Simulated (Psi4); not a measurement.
# B3LYP/6-31G(d) (Cartesian functions) run of C3H6O (SMILES CC(C)=O)

What is the energy change on altering one bond length of C3H6O at B3LYP/6-31G* (Cartesian functions)? 

The calculation is run with Psi4 1.11.

2 further runs of the same task are left out: 2 set aside as unsound or not needed.

**What was measured.**

From NIST CCCBDB, for the gas: dipole moment 2.88 D.

How close the calculation comes is told below.

**1. The system as given**

C3H6O: 10 atoms, total charge 0, spin state singlet. As SMILES, `CC(C)=O`. The coordinates come from a PBE0-D4/def2-TZVP relaxation.

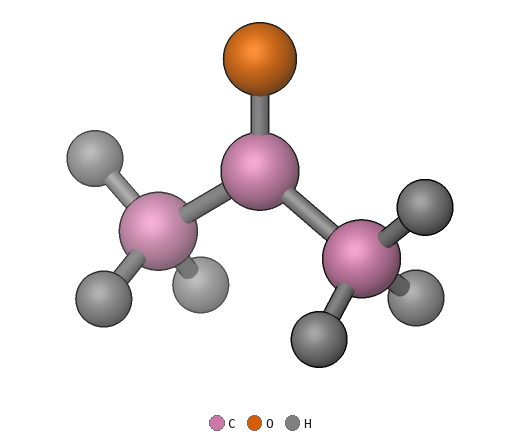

Viewed from a chosen angle; carbon pink, oxygen orange, hydrogen grey.

**2. Energy and gradient at B3LYP/6-31G(d) (Cartesian functions)**

Input file c3h6o.json:

```json
{
  "schema_name": "qcschema_input",
  "schema_version": 1,
  "molecule": {
    "schema_name": "qcschema_molecule",
    "schema_version": 2,
    "symbols": ["C", "C", "C", "O", "H", "H", "H", "H", "H", "H"],
    "geometry": [-1.4428059, 1.59436193, -1.14422917, 0.94108361, 0.08825021, -0.75702429, 0.99229519, -1.63688077, 1.50630069, 2.71175699, 0.25473508, -2.18093292, -3.09404858, 0.35243392, -1.15518958, -1.69791892, 2.91169001, 0.42896783, -1.33754815, 2.64448274, -2.90942234, -0.44200694, -3.11067817, 1.29181678, 2.84725035, -2.50502095, 1.69281666, 0.52175338, -0.593374, 3.22651839],
    "molecular_charge": 0,
    "molecular_multiplicity": 1,
    "fix_symmetry": "c1",
    "fix_com": true,
    "fix_orientation": true
  },
  "driver": "gradient",
  "model": {
    "method": "b3lyp",
    "basis": "6-31G*"
  },
  "keywords": {
    "puream": false,
    "e_convergence": 1e-09,
    "d_convergence": 1e-08,
    "scf_type": "pk",
    "dft_radial_points": 99,
    "dft_spherical_points": 590
  }
}
```

Command:

```sh
$ psi4 --qcschema c3h6o.json -n 1 --memory 1600MB
```

stdout:

```text
[...]
  Running in c1 symmetry.
[...]
  Nuclear repulsion =  119.918713671535613
[...]
  Multiplicity = 1
[...]
  Nalpha       = 16
  Nbeta        = 16
[...]
    Number of basis functions: 72
[...]
   @RKS iter   1:  -192.84758073117945   -3.18676e-01   1.12210e-02 DIIS/ADIIS
[...]
   @RKS iter  11:  -193.15517975172574   -4.54747e-13   2.70516e-09 DIIS
[...]
    Orbital Energies [Eh]
    ---------------------
    Doubly Occupied:
       1A    -19.133639     2A    -10.273715     3A    -10.188088
       4A    -10.188077     5A     -1.040465     6A     -0.770871
       7A     -0.711488     8A     -0.530397     9A     -0.461055
      10A     -0.459913    11A     -0.449580    12A     -0.404294
      13A     -0.393643    14A     -0.379373    15A     -0.347862
      16A     -0.243146
[...]
  @RKS Final Energy:  -193.15517975172574
   => Energetics <=
    Nuclear Repulsion Energy =            119.9187136715356132
    One-Electron Energy =                -498.4364832652823907
    Two-Electron Energy =                 207.2901014237119739
    DFT Exchange-Correlation Energy =     -21.9275115816909434
    Empirical Dispersion Energy =           0.0000000000000000
    VV10 Nonlocal Energy =                  0.0000000000000000
    Total Energy =                       -193.1551797517257398
[...]
 Multipole Moments:
 ------------------------------------------------------------------------------------
     Multipole            Electronic (a.u.)      Nuclear  (a.u.)        Total (a.u.)
 ------------------------------------------------------------------------------------
 L = 1.  Multiply by 2.5417464519 to convert [e a0] to [Debye]
 Dipole X            :        -22.2890362           21.4349745           -0.8540617
 Dipole Y            :         -2.0919234            2.0118024           -0.0801210
 Dipole Z            :         17.9286435          -17.2416722            0.6869713
 Magnitude           :                                                    1.0989861
[...]
  -Total Gradient:
     Atom            X                  Y                   Z
    ------   -----------------  -----------------  -----------------
       1        0.004187489418    -0.002233141701    -0.000101312623
       2        0.006953606048     0.000658980933    -0.005601957675
       3        0.000755223725     0.002655910758    -0.003859432862
       4       -0.015209198471    -0.001425400042     0.012230985266
       5        0.002535577444     0.000822769260     0.000403610989
       6        0.000993026703    -0.002032344330    -0.001431588852
       7        0.000164807693    -0.001231755910     0.001888626524
       8        0.001364807956     0.002256687889    -0.000470736484
       9       -0.001972551446     0.001082466996    -0.000451029398
      10        0.000228483369    -0.000554055515    -0.002608181145
[...]
```

Wall time 20 s (1 thread of Intel Xeon Platinum 8488C (Sapphire Rapids), shared host); peak memory 0.82 GiB.

**3. The distorted shape: the energy at B3LYP/6-31G(d) (Cartesian functions)**

Input file c3h6o.dat:

```
memory 1.6 GB

molecule system {
  C
  C 1 r2
  C 2 r3 1 a3
  O 2 r4 3 a4 1 d4
  H 1 r5 2 a5 4 d5
  H 1 r6 5 a6 2 d6
  H 1 r7 5 a7 6 d7
  H 3 r8 2 a8 4 d8
  H 3 r9 8 a9 2 d9
  H 3 r10 9 a10 8 d10

  r2 = 1.958001
  r3 = 1.506189
  a3 = 116.3572
  r4 = 1.205609
  a4 = 121.82283
  d4 = 179.99154
  r5 = 1.093376
  a5 = 110.61036
  d5 = 126.77407
  r6 = 1.09418
  a6 = 106.7608
  d6 = -119.29019
  r7 = 1.088323
  a7 = 110.0755
  d7 = -118.78294
  r8 = 1.09417
  a8 = 109.69708
  d8 = -115.83878
  r9 = 1.088269
  a9 = 109.524
  d9 = -120.98692
  r10 = 1.093422
  a10 = 110.06509
  d10 = 117.08016
  symmetry c1
  no_reorient
  no_com
}

set globals {
  basis 6-31G*
  puream false
  e_convergence 1e-09
  d_convergence 1e-08
  scf_type pk
  dft_radial_points 99
  dft_spherical_points 590
}

energy('b3lyp')
```

Command:

```sh
$ psi4 -n 1 c3h6o.dat c3h6o.out
```

c3h6o.out:

```text
[...]
  Running in c1 symmetry.
[...]
  Nuclear repulsion =  112.315749297168864
[...]
  Multiplicity = 1
[...]
  Nalpha       = 16
  Nbeta        = 16
[...]
    Number of basis functions: 72
[...]
   @RKS iter   1:  -192.81365567593514   -6.34155e-01   1.11415e-02 DIIS/ADIIS
[...]
   @RKS iter  11:  -193.11222950393980   -5.45697e-12   7.70585e-09 DIIS
[...]
    Orbital Energies [Eh]
    ---------------------
    Doubly Occupied:
       1A    -19.158709     2A    -10.300080     3A    -10.201342
       4A    -10.195894     5A     -1.053023     6A     -0.753097
       7A     -0.681378     8A     -0.531297     9A     -0.453662
      10A     -0.449003    11A     -0.439784    12A     -0.397639
      13A     -0.395318    14A     -0.371248    15A     -0.365029
      16A     -0.240593
[...]
  @RKS Final Energy:  -193.11222950393980
   => Energetics <=
    Nuclear Repulsion Energy =            112.3157492971688640
    One-Electron Energy =                -483.1961088578474914
    Two-Electron Energy =                 199.5846900962646089
    DFT Exchange-Correlation Energy =     -21.8165600395257648
    Empirical Dispersion Energy =           0.0000000000000000
    VV10 Nonlocal Energy =                  0.0000000000000000
    Total Energy =                       -193.1122295039398011
[...]
 Multipole Moments:
 ------------------------------------------------------------------------------------
     Multipole            Electronic (a.u.)      Nuclear  (a.u.)        Total (a.u.)
 ------------------------------------------------------------------------------------
 L = 1.  Multiply by 2.5417464519 to convert [e a0] to [Debye]
 Dipole X            :          0.0045309           -0.0002015            0.0043293
 Dipole Y            :          3.3649838           -4.3127198           -0.9477360
 Dipole Z            :          2.9915655           -3.2886239           -0.2970585
 Magnitude           :                                                    0.9932099
[...]
```

Run time: 16 s. Hardware: 1 thread of Intel Xeon Platinum 8488C (Sapphire Rapids), shared host; peak memory 0.8 GiB.

**4. Results**

At B3LYP/6-31G* (Cartesian functions):

```
                                                         quantity          value
                                        first shape: total energy  -193.15518 Eh
                                       first shape: dipole moment         2.79 D
                                         first shape: HOMO energy       -6.62 eV
                                         first shape: LUMO energy       -0.20 eV
                                       first shape: HOMO–LUMO gap        6.42 eV
                            first shape: largest force on an atom     1.006 eV/Å
                                    distorted shape: total energy  -193.11223 Eh
                                   distorted shape: dipole moment         2.52 D
                                     distorted shape: HOMO energy       -6.55 eV
                                     distorted shape: LUMO energy       -0.40 eV
                                   distorted shape: HOMO–LUMO gap        6.14 eV
energy change with the C1–C2 bond stretched from 1.506 to 1.958 Å       1.169 eV
```

In words: With the C1–C2 bond stretched from 1.506 to 1.958 Å the energy rises by 1.17 eV (113 kJ/mol). The first shape isn't relaxed at this level, so the change isn't measured from a minimum. The largest force (first shape) is 1.01 eV/Å: the shape isn't a stationary point for this species at this level. Experiment gives 2.88 D for the dipole moment (NIST CCCBDB), so the computed value is 0.09 D (3 %) too low.
